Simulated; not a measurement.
# Which phonons couple to the electrons of Sr

Strontium (Sr, space group Fm3̄m, No. 225), with a = 5.988 Å. Computed with PBE: phonons by linear response on 4 × 4 × 4 wavevectors.

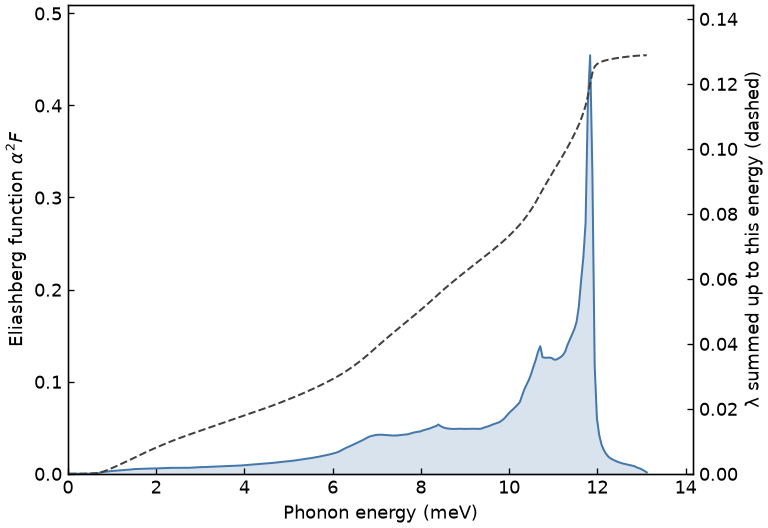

α²F counts the phonons at each energy, weighted by how strongly they scatter electrons at the Fermi level; λ is twice the integral of α²F(ω)/ω. The dashed line ends at λ = 0.13. Phonons under 9.2 meV supply half of it. The logarithmic mean of the phonon energies, weighted by the coupling, is 7.2 meV.

Measured cost: 14 min on 4 threads of Intel Xeon at 2.70GHz, shared host (DFPT phonons and electron-phonon coupling, PBE, Sr, 1 atom, k-mesh 12×12×12, cutoff 761.9 eV, q-mesh 4×4×4).
